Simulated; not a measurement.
# ZnO (zincite, P6_3mc): mode 7 A1 against volume, fitted and tested on a withheld row

System: ZnO (zincite, P6_3mc), 2 O and 2 Zn in the cell. From the study “ZnO (zincite, P6_3mc): zone-centre modes under pressure”.

Method: DFT PBE, scalar-relativistic, plane waves, PAW; PAW set soft_1. Settings shared by all rows: cutoff 420 eV. With the field response the log warns that the k mesh is coarse for the force constants too, so the frequencies are to be taken as unconverged. These are harmonic frequencies at zero temperature: anharmonic shifts, linewidths and thermal expansion are left out. Only the zone centre was solved, so an instability at another wavevector cannot show here.

Without the LO-TO term; each mode is tracked from rest by its pattern, and modes that stay within 0.3 cm⁻¹ of each other stand once; shape and atoms are relaxed in each cell where symmetry leaves them free.

The table, with one value held back:

```csv
volume (Å³/atom),mode 7 A1 (cm⁻¹)
11.098,426.5
11.345,408.9
11.591,392.0
11.838,375.8
12.085,360.1
12.208,352.8
12.331,345.2
12.578,330.7
12.824,?
13.071,303.0
```

**Question.** What mode 7 A1 should the row at volume = 12.824 Å³/atom hold? Fit a suitable law to the other rows.

**Law.** A mode obeys ln ω = const − γ ln V where its Grüneisen parameter γ is constant; over this range γ drifts, so a cubic in u = ln(V/12.208) is fitted. In symbols, ln ω = c0 + c1 u + c2 u² + c3 u³, with mode 7 A1 in cm⁻¹.

**Fit.** Least squares on 9 rows gives c0 = 5.8655, c1 = -2.109, c2 = -1.4671 and c3 = -2.8162.

```csv
volume (Å³/atom),ln ω,computed,fit,computed − fit
11.098,6.0556,426.5,426.52,-0.02
11.345,6.0135,408.9,408.85,0.05
11.591,5.9713,392.0,392.02,-0.02
11.838,5.9291,375.8,375.82,-0.02
12.085,5.8864,360.1,360.22,-0.12
12.208,5.8659,352.8,352.66,0.14
12.331,5.8441,345.2,345.23,-0.03
12.578,5.8012,330.7,330.68,0.02
13.071,5.7137,303.0,302.99,0.01
```

At u = 0 the slope gives γ = −c1 = 2.11, and γ changes by −2 c2 = 2.93 per unit of ln V.

**Prediction.** At volume = 12.824 Å³/atom, the fit gives ln ω = 5.7578, so the law predicts 316.65 cm⁻¹. The computed value is 316.6 cm⁻¹, within one unit of its last digit of the prediction. The row lies between fitted rows, so this is an interpolation.

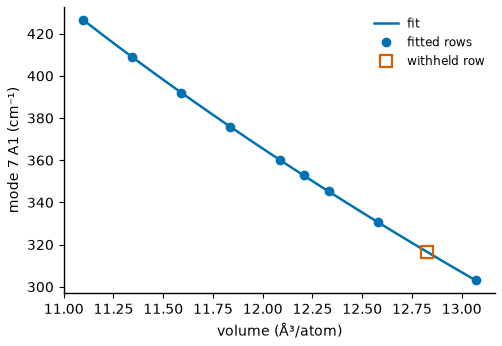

The rows, the fitted law and the withheld row.

Measured cost of this study's runs, whether or not they are used above (PBE, ZnO, 4 atoms, cutoff 420 eV), all on 4 threads of Arm Neoverse V2, shared host:

| run | k-mesh | runs | wall time |
| --- | --- | --- | --- |
| cell relaxation | 9×9×6 | 1 | 11 s |
| cell relaxation | 15×15×10 | 10 | 14 to 17 s each |
| DFPT phonons and Raman tensors | 15×15×10 | 1 | 13 min |
| DFPT phonons | 15×15×10 | 9 | 3.1 to 3.6 min each |

[Logs are printed without paths, hosts, clocks, repeated set-up lines and the standing remarks that a program may print on its own settings, such as how far it seeks lower states.]

[Hosts, paths, dates, database ids (printed as entryN), source tags and the programs' standing remarks are cut or masked in the printed files.]
